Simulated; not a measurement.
**AlBH2 (singlet): from Hartree-Fock to the top rungs at distance B1–Al2 = 4.100 Å, 6-31G**

Aim: climb from Hartree-Fock through coupled cluster and multireference methods for AlBH2 (singlet) at one geometry and basis, and see what each rung misses.

The runs use an electronic-structure code, Gaussian basis; 6-31G, core rule «outside noble gas», up to 6 orbitals frozen.

Plan: UHF; CCSD(T) on RHF; CCSD(T) on UHF; BCCD(T) on RHF; CISD; CCSDT(Q) on RHF; CCSDT(Q) on UHF; CCSDTQ on RHF; CCSDTQ on UHF; CASSCF and MRCISD+Q, 2 electrons in 2 orbitals; CASSCF and NEVPT2, 2 electrons in 2 orbitals; CASSCF and MRCISD+Q, 8 electrons in 10 orbitals; CASSCF and NEVPT4(SD), 8 electrons in 10 orbitals; CASSCF and NEVPT2, 8 electrons in 10 orbitals; Full CI.

## (1) The geometry

The geometry derives from a PBE0/def2-TZVP stationary point (not a proven minimum). One bond is set to the value named and the two fragments are kept rigid.

4 atoms, charge 0, spin multiplicity 1.

Atoms are counted from 1 here; the program's logs count them from 0.

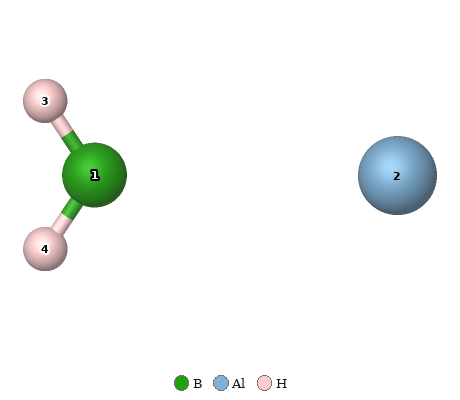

The geometry (boron green, aluminium light blue, hydrogen pink); atoms are numbered from 1 in the order of the file.

In the tables R marks a restricted determinant and U an unrestricted one; 'valence' is the active space of 8 electrons in 10 orbitals; 'pair' is the active space of 2 electrons in 2 orbitals; energies count from the table's Hartree-Fock row.

## (2) UHF

The input, in.yaml:

```yaml
crystal:
  periodic: [false, false, false]
  atoms:
    - {symbol: B, position_ang: [0.000000, 0.000000, 2.745159]}
    - {symbol: Al, position_ang: [0.000000, 0.000000, -1.354841]}
    - {symbol: H, position_ang: [0.000000, 1.004980, 3.411795]}
    - {symbol: H, position_ang: [0.000000, -1.004980, 3.411795]}
basis:
  gaussian: {orbitals: 6-31G}
magnetization: {spin_polarized: true, initial_magnetization: 0}
hamiltonian: {xc: hf}
output: {orbitals: {seedname: orbitals}}
```

Launch:

```console
$ dft run in.yaml --threads 1 --pin off --events-out ev --progress --plain --max-ram 3968MiB --backend cpu
```

Output:

```text
Functional definition: HF
  name "HF"
  cite "Fock, Z. Phys. 61, 126 (1930) doi:10.1007/BF01340294"
  parent pbe
  exchange = exact_x
  correlation = 0
328 factors; integrals over basis functions are off by at most 2.7e-4 eV
mean field evaluation 1: about -7278.1931 eV, gradient 9.0e0 eV
mean field evaluation 2: about -7278.2184 eV, gradient 9.0e0 eV
mean field evaluation 4: about -7280.1460 eV, gradient 1.6e0 eV
mean field evaluation 8: about -7280.1985 eV, gradient 1.1e-3 eV
mean field evaluation 16: about -7281.5262 eV, gradient 2.0e-1 eV
mean field evaluation 32: about -7281.5264 eV, gradient 1.3e-1 eV
mean field evaluation 64: about -7281.5218 eV, gradient 9.0e-3 eV
mean field evaluation 96: about -7281.5027 eV, gradient 7.1e-2 eV
mean field evaluation 128: about -7281.5187 eV, gradient 1.7e-2 eV
mean field evaluation 160: about -7281.5026 eV, gradient 9.0e-2 eV
mean field evaluation 192: about -7281.5187 eV, gradient 2.4e-2 eV
mean field evaluation 224: about -7281.5187 eV, gradient 2.7e-5 eV
mean field evaluation 256: about -7274.1110 eV, gradient 9.9e0 eV
mean field -7281.52682879 eV, -267.5911753618 hartree, gradient 5.8e-6 eV, S^2 0.911115; 8 other end points of the search recorded, 0 dependent functions left out
reference -7281.52682879 eV, -267.5911753618 hartree; 10, 10 occupied and 16, 16 virtual orbitals, 328 factors
Total energy: -7281.52682879 eV, -267.5911753618 hartree
```

Run time: 0.56 s. Hardware: 1 thread of AMD EPYC 7R13, shared host.

From the report: ⟨S²⟩ of the determinant 0.911 (pure singlet: 0.00). The determinant is far from a pure spin state, so its energy mixes those of several spin states (harmless only where they are near-degenerate, as at dissociation).

The unrestricted solution breaks the spin symmetry, so the restricted determinant is unstable here.

## (3) CCSD(T) on RHF

in.yaml, as its differences from that of step 2:

```diff
@@ -9,4 +9,3 @@
   gaussian: {orbitals: 6-31G}
-magnetization: {spin_polarized: true, initial_magnetization: 0}
-hamiltonian: {xc: hf}
-output: {orbitals: {seedname: orbitals}}
+magnetization: {spin_polarized: false}
+correlation: {method: ccsd_t, electrons: outside_noble_gas}
```

The command is unchanged.

Output, cut to the lines that bear on the results:

```text
Functional definition: HF
  name "HF"
  cite "Fock, Z. Phys. 61, 126 (1930) doi:10.1007/BF01340294"
  parent pbe
[...]
328 factors; integrals over basis functions are off by at most 2.7e-4 eV
[...]
mean field -7280.19846249 eV, -267.5423588006 hartree, gradient 3.1e-6 eV, S^2 0.000000; 3 other end points of the search recorded, 0 dependent functions left out; unrestricted orbitals would lower it
[...]
unrestricted determinant -7281.52682879 eV, -267.5911753618 hartree, S^2 0.9111
6 core orbitals not correlated: weight in the atoms' cores, before any rotation towards them, 1.000 or more for the frozen orbitals, at most 0.000 for the correlated occupied ones
reference -7280.19846249 eV, -267.5423588006 hartree; 4, 4 occupied and 16, 16 virtual orbitals, 328 factors
second order -2.54180207 eV of doubles, -0.00000000 eV of singles
cycle   1  -3.05838948 eV  change   -7.2e-1 eV  update   1.2e-1
[...]
cycle  13  -3.74921339 eV  change    7.1e-6 eV  update   6.8e-6
perturbative correction -0.13362642 eV, -0.0049106804 hartree
WARN: these amplitudes may be one of several solutions (largest doubles amplitude 0.44, level shift 1.26 eV)
Total energy: -7284.08130230 eV, -267.6850505320 hartree
```

Wall time 0.46 s (1 thread of AMD EPYC 7R13, shared host).

From the report: correlation -3.8828 eV; T1 0.040; largest double amplitude 0.44. The report flags that the cluster equations may have other roots.

## (4) CCSD(T) on UHF

in.yaml, as its differences from that of step 3:

```diff
@@ -9,3 +9,3 @@
   gaussian: {orbitals: 6-31G}
-magnetization: {spin_polarized: false}
+magnetization: {spin_polarized: true, initial_magnetization: 0}
 correlation: {method: ccsd_t, electrons: outside_noble_gas}
```

Same command.

Output, cut to the lines that bear on the results:

```text
Functional definition: HF
  name "HF"
  cite "Fock, Z. Phys. 61, 126 (1930) doi:10.1007/BF01340294"
  parent pbe
[...]
328 factors; integrals over basis functions are off by at most 2.7e-4 eV
[...]
mean field -7281.52682879 eV, -267.5911753618 hartree, gradient 2.8e-6 eV, S^2 0.911115; 25 other end points of the search recorded, 0 dependent functions left out
determinant -7281.52682879 eV, -267.5911753618 hartree, with singles and doubles -7283.88221349 eV, -267.6777341532 hartree
determinant -7281.51869202 eV, -267.5908763412 hartree, with singles and doubles -7283.78873259 eV, -267.6742987933 hartree
determinant -7281.50296843 eV, -267.5902985099 hartree, with singles and doubles -7283.76998367 eV, -267.6736097832 hartree
determinant -7279.78878849 eV, -267.5273035589 hartree, with singles and doubles -7282.31981200 eV, -267.6203169573 hartree
[...]
determinant -7281.52682879 eV, -267.5911753618 hartree, with singles and doubles -7283.95736627 eV, -267.6804959667 hartree
determinant -7281.51869202 eV, -267.5908763412 hartree, with singles and doubles -7283.78989248 eV, -267.6743414184 hartree
determinant -7281.50296843 eV, -267.5902985099 hartree, with singles and doubles -7283.77064243 eV, -267.6736339922 hartree
determinant -7280.19846249 eV, -267.5423588006 hartree, with singles and doubles -7283.94938925 eV, -267.6802028168 hartree
6 core orbitals not correlated: weight in the atoms' cores, before any rotation towards them, 1.000 or more for the frozen orbitals, at most 0.000 for the correlated occupied ones
reference -7281.52682879 eV, -267.5911753618 hartree; 4, 4 occupied and 16, 16 virtual orbitals, 328 factors
second order -1.56635275 eV of doubles, -0.00000000 eV of singles
cycle   1  -2.43053667 eV  change    8.1e-7 eV  update   3.0e-6
perturbative correction -0.06948607 eV, -0.0025535660 hartree
Total energy: -7284.02685153 eV, -267.6830495030 hartree
```

Run time: 2.2 s. Hardware: 1 thread of AMD EPYC 7R13, shared host.

From the report: ⟨S²⟩ of the determinant 0.911 (pure singlet: 0.00); correlation -2.5000 eV; T1 0.062; largest double amplitude 0.31. The determinant is far from a pure spin state, so its energy mixes those of several spin states (harmless only where they are near-degenerate, as at dissociation).

## (5) BCCD(T) on RHF

in.yaml, as its differences from that of step 4:

```diff
@@ -9,3 +9,3 @@
   gaussian: {orbitals: 6-31G}
-magnetization: {spin_polarized: true, initial_magnetization: 0}
-correlation: {method: ccsd_t, electrons: outside_noble_gas}
+magnetization: {spin_polarized: false}
+correlation: {method: bccd_t, electrons: outside_noble_gas}
```

Same command.

Output, cut to the lines that bear on the results:

```text
Functional definition: HF
  name "HF"
  cite "Fock, Z. Phys. 61, 126 (1930) doi:10.1007/BF01340294"
  parent pbe
[...]
328 factors; integrals over basis functions are off by at most 2.7e-4 eV
[...]
mean field -7280.19846249 eV, -267.5423588006 hartree, gradient 3.1e-6 eV, S^2 0.000000; 3 other end points of the search recorded, 0 dependent functions left out; unrestricted orbitals would lower it
[...]
unrestricted determinant -7281.52682879 eV, -267.5911753618 hartree, S^2 0.9111
6 core orbitals not correlated: weight in the atoms' cores, before any rotation towards them, 1.000 or more for the frozen orbitals, at most 0.000 for the correlated occupied ones
reference -7280.19846249 eV, -267.5423588006 hartree; 4, 4 occupied and 16, 16 virtual orbitals, 328 factors
second order -2.54180207 eV of doubles, -0.00000000 eV of singles
cycle   1  -3.08045110 eV  change   -7.4e-1 eV  update   1.2e-1
[...]
cycle  14  -3.74353497 eV  change    2.2e-6 eV  update   3.7e-6
perturbative correction -0.13319384 eV, -0.0048947832 hartree
WARN: these amplitudes may be one of several solutions (largest doubles amplitude 0.43, level shift 1.26 eV)
Total energy: -7284.07519129 eV, -267.6848259566 hartree
```

It took 0.45 s on 1 thread of AMD EPYC 7R13, shared host.

From the report: correlation -3.8767 eV; largest double amplitude 0.43. The report flags that the cluster equations may have other roots.

## (6) CISD

in.yaml, as its differences from that of step 5:

```diff
@@ -9,3 +9,2 @@
   gaussian: {orbitals: 6-31G}
-magnetization: {spin_polarized: false}
-correlation: {method: bccd_t, electrons: outside_noble_gas}
+correlation: {active_space: {ras: {orbitals: [4, 0, 16], electrons: 8, max_holes: 2, max_particles: 2}, fixed_orbitals: true}}
```

The command is unchanged.

Output:

```text
Functional definition: HF
  name "HF"
  cite "Fock, Z. Phys. 61, 126 (1930) doi:10.1007/BF01340294"
  parent pbe
  exchange = exact_x
  correlation = 0
328 factors; integrals over basis functions are off by at most 2.7e-4 eV
mean field evaluation 1: about -7278.2186 eV, gradient 1.3e1 eV
mean field evaluation 2: about -7278.2158 eV, gradient 1.3e1 eV
mean field evaluation 4: about -7280.1463 eV, gradient 2.3e0 eV
mean field evaluation 8: about -7280.1984 eV, gradient 7.7e-2 eV
mean field evaluation 16: about -7277.1559 eV, gradient 1.9e1 eV
mean field evaluation 32: about -7277.0149 eV, gradient 2.3e0 eV
mean field -7280.19846249 eV, -267.5423588006 hartree, gradient 3.1e-6 eV, S^2 0.000000; 3 other end points of the search recorded, 0 dependent functions left out
reference -7280.19846249 eV, -267.5423588006 hartree; 10, 10 occupied and 16, 16 virtual orbitals, 328 factors
state -7283.52998083 eV, -267.6647898415 hartree
Total energy: -7283.52998083 eV, -267.6647898415 hartree
```

Run time: 0.49 s. Hardware: 1 thread of AMD EPYC 7R13, shared host.

From the report: 1,805 determinants.

## (7) CCSDT(Q) on RHF

in.yaml, as its differences from that of step 6:

```diff
@@ -9,2 +9,3 @@
   gaussian: {orbitals: 6-31G}
-correlation: {active_space: {ras: {orbitals: [4, 0, 16], electrons: 8, max_holes: 2, max_particles: 2}, fixed_orbitals: true}}
+magnetization: {spin_polarized: false}
+correlation: {method: ccsdt_q, electrons: outside_noble_gas}
```

Same command.

Output, cut to the lines that bear on the results:

```text
Functional definition: HF
  name "HF"
  cite "Fock, Z. Phys. 61, 126 (1930) doi:10.1007/BF01340294"
  parent pbe
[...]
542 factors; integrals over basis functions are off by at most 1.5e-7 eV
[...]
mean field -7280.19844298 eV, -267.5423580838 hartree, gradient 3.0e-6 eV, S^2 0.000000; 3 other end points of the search recorded, 0 dependent functions left out; unrestricted orbitals would lower it
[...]
unrestricted determinant -7281.52683236 eV, -267.5911754930 hartree, S^2 0.9111
6 core orbitals not correlated: weight in the atoms' cores, before any rotation towards them, 1.000 or more for the frozen orbitals, at most 0.000 for the correlated occupied ones
reference -7280.19844298 eV, -267.5423580838 hartree; 4, 4 occupied and 16, 16 virtual orbitals, 542 factors
second order -2.54185744 eV of doubles, -0.00000000 eV of singles
cycle   1  -3.05841190 eV  change   -7.2e-1 eV  update   1.2e-1
[...]
cycle  21  -3.90088357 eV  change    6.9e-8 eV  update   2.3e-7
perturbative correction -0.00901645 eV, -0.0003313486 hartree
WARN: these amplitudes may be one of several solutions (largest doubles amplitude 0.48, level shift 1.26 eV)
Total energy: -7284.10834300 eV, -267.6860442594 hartree
```

Run time: 0.91 s. Hardware: 1 thread of AMD EPYC 7R13, shared host.

From the report: correlation -3.9099 eV; T1 0.044; largest double amplitude 0.48. The report flags that the cluster equations may have other roots.

## (8) CCSDT(Q) on UHF

in.yaml, as its differences from that of step 7:

```diff
@@ -9,3 +9,3 @@
   gaussian: {orbitals: 6-31G}
-magnetization: {spin_polarized: false}
+magnetization: {spin_polarized: true, initial_magnetization: 0}
 correlation: {method: ccsdt_q, electrons: outside_noble_gas}
```

The command is unchanged.

Output, cut to the lines that bear on the results:

```text
Functional definition: HF
  name "HF"
  cite "Fock, Z. Phys. 61, 126 (1930) doi:10.1007/BF01340294"
  parent pbe
[...]
542 factors; integrals over basis functions are off by at most 1.5e-7 eV
[...]
mean field -7281.52683236 eV, -267.5911754931 hartree, gradient 1.5e-6 eV, S^2 0.911117; 25 other end points of the search recorded, 0 dependent functions left out
determinant -7281.52683236 eV, -267.5911754931 hartree, with singles and doubles -7283.88221355 eV, -267.6777341554 hartree
determinant -7281.51869293 eV, -267.5908763747 hartree, with singles and doubles -7283.78873980 eV, -267.6742990583 hartree
determinant -7281.50296998 eV, -267.5902985668 hartree, with singles and doubles -7283.76999070 eV, -267.6736100415 hartree
determinant -7279.78879616 eV, -267.5273038409 hartree, with singles and doubles -7282.31982573 eV, -267.6203174620 hartree
[...]
determinant -7281.51869293 eV, -267.5908763747 hartree, with singles and doubles -7283.78990082 eV, -267.6743417251 hartree
determinant -7281.50296998 eV, -267.5902985668 hartree, with singles and doubles -7283.77064953 eV, -267.6736342532 hartree
determinant -7280.19844298 eV, -267.5423580838 hartree, with singles and doubles -7283.94938334 eV, -267.6802025996 hartree
6 core orbitals not correlated: weight in the atoms' cores, before any rotation towards them, 1.000 or more for the frozen orbitals, at most 0.000 for the correlated occupied ones
reference -7281.52683236 eV, -267.5911754931 hartree; 4, 4 occupied and 16, 16 virtual orbitals, 542 factors
second order -1.56638076 eV of doubles, -0.00000000 eV of singles
cycle   1  -2.03385149 eV  change   -4.7e-1 eV  update   7.3e-2
[...]
cycle  36  -2.57366019 eV  change   -2.2e-8 eV  update   6.7e-8
perturbative correction -0.00952064 eV, -0.0003498770 hartree
WARN: these amplitudes may be one of several solutions (largest doubles amplitude 0.56, level shift 0.00 eV)
Total energy: -7284.11001319 eV, -267.6861056377 hartree
```

It took 5.5 s on 1 thread of AMD EPYC 7R13, shared host.

From the report: ⟨S²⟩ of the determinant 0.911 (pure singlet: 0.00); correlation -2.5832 eV; T1 0.103; largest double amplitude 0.56. The determinant is far from a pure spin state, so its energy mixes those of several spin states (harmless only where they are near-degenerate, as at dissociation). The report flags that the cluster equations may have other roots.

## (9) CCSDTQ on RHF

in.yaml, as its differences from that of step 8:

```diff
@@ -9,3 +9,3 @@
   gaussian: {orbitals: 6-31G}
-magnetization: {spin_polarized: true, initial_magnetization: 0}
-correlation: {method: ccsdt_q, electrons: outside_noble_gas}
+magnetization: {spin_polarized: false}
+correlation: {method: ccsdtq, electrons: outside_noble_gas}
```

Same command.

Output, cut to the lines that bear on the results:

```text
Functional definition: HF
  name "HF"
  cite "Fock, Z. Phys. 61, 126 (1930) doi:10.1007/BF01340294"
  parent pbe
[...]
542 factors; integrals over basis functions are off by at most 1.5e-7 eV
[...]
mean field -7280.19844298 eV, -267.5423580838 hartree, gradient 3.0e-6 eV, S^2 0.000000; 3 other end points of the search recorded, 0 dependent functions left out; unrestricted orbitals would lower it
[...]
unrestricted determinant -7281.52683236 eV, -267.5911754930 hartree, S^2 0.9111
6 core orbitals not correlated: weight in the atoms' cores, before any rotation towards them, 1.000 or more for the frozen orbitals, at most 0.000 for the correlated occupied ones
reference -7280.19844298 eV, -267.5423580838 hartree; 4, 4 occupied and 16, 16 virtual orbitals, 542 factors
second order -2.54185744 eV of doubles, -0.00000000 eV of singles
cycle   1  -3.05841150 eV  change   -7.2e-1 eV  update   1.2e-1
[...]
cycle  26  -3.91016030 eV  change    6.1e-8 eV  update   3.7e-7
WARN: these amplitudes may be one of several solutions (largest doubles amplitude 0.48, level shift 1.26 eV)
Total energy: -7284.10860328 eV, -267.6860538245 hartree
```

Run time: 11 s. Hardware: 1 thread of AMD EPYC 7R13, shared host.

From the report: correlation -3.9102 eV; T1 0.045; largest double amplitude 0.48. The report flags that the cluster equations may have other roots.

## (10) CCSDTQ on UHF

in.yaml, as its differences from that of step 9:

```diff
@@ -9,3 +9,3 @@
   gaussian: {orbitals: 6-31G}
-magnetization: {spin_polarized: false}
+magnetization: {spin_polarized: true, initial_magnetization: 0}
 correlation: {method: ccsdtq, electrons: outside_noble_gas}
```

Launch:

```console
$ dft run in.yaml --threads 2 --pin off --events-out ev --progress --plain --max-ram 23808MiB --backend cuda --devices 0, --max-vram 18GiB
```

Output, cut to the lines that bear on the results:

```text
Functional definition: HF
  name "HF"
  cite "Fock, Z. Phys. 61, 126 (1930) doi:10.1007/BF01340294"
  parent pbe
[...]
542 factors; integrals over basis functions are off by at most 1.5e-7 eV
[...]
mean field -7281.52683236 eV, -267.5911754931 hartree, gradient 2.0e-6 eV, S^2 0.911117; 25 other end points of the search recorded, 0 dependent functions left out
determinant -7281.52683236 eV, -267.5911754931 hartree, with singles and doubles -7283.88221372 eV, -267.6777341616 hartree
determinant -7281.51869293 eV, -267.5908763747 hartree, with singles and doubles -7283.78873915 eV, -267.6742990343 hartree
determinant -7281.50296998 eV, -267.5902985668 hartree, with singles and doubles -7283.76999032 eV, -267.6736100276 hartree
determinant -7279.78879616 eV, -267.5273038409 hartree, with singles and doubles -7282.31982491 eV, -267.6203174317 hartree
[...]
determinant -7281.52683236 eV, -267.5911754931 hartree, with singles and doubles -7283.95735982 eV, -267.6804957297 hartree
determinant -7281.51869293 eV, -267.5908763747 hartree, with singles and doubles -7283.78990038 eV, -267.6743417087 hartree
determinant -7281.50296998 eV, -267.5902985668 hartree, with singles and doubles -7283.77064929 eV, -267.6736342443 hartree
determinant -7280.19844298 eV, -267.5423580838 hartree, with singles and doubles -7283.94938770 eV, -267.6802027599 hartree
6 core orbitals not correlated: weight in the atoms' cores, before any rotation towards them, 1.000 or more for the frozen orbitals, at most 0.000 for the correlated occupied ones
reference -7281.52683236 eV, -267.5911754931 hartree; 4, 4 occupied and 16, 16 virtual orbitals, 542 factors
second order -1.56638076 eV of doubles, -0.00000000 eV of singles
cycle   1  -2.03385214 eV  change   -4.7e-1 eV  update   7.3e-2
[...]
cycle  18  -2.58162400 eV  change  -8.1e-11 eV  update   8.8e-7
WARN: these amplitudes may be one of several solutions (largest doubles amplitude 0.58, level shift 0.00 eV)
Total energy: -7284.10845636 eV, -267.6860484253 hartree
```

Run time: 60 s. Hardware: 1 × H100 (card shared with other runs) with 2 threads of AMD EPYC 7R13, shared host; peak host memory 0.84 GiB.

From the report: ⟨S²⟩ of the determinant 0.911 (pure singlet: 0.00); correlation -2.5816 eV; T1 0.106; largest double amplitude 0.58. The determinant is far from a pure spin state, so its energy mixes those of several spin states (harmless only where they are near-degenerate, as at dissociation). The report flags that the cluster equations may have other roots.

(Part 1 of 2 ends here.)
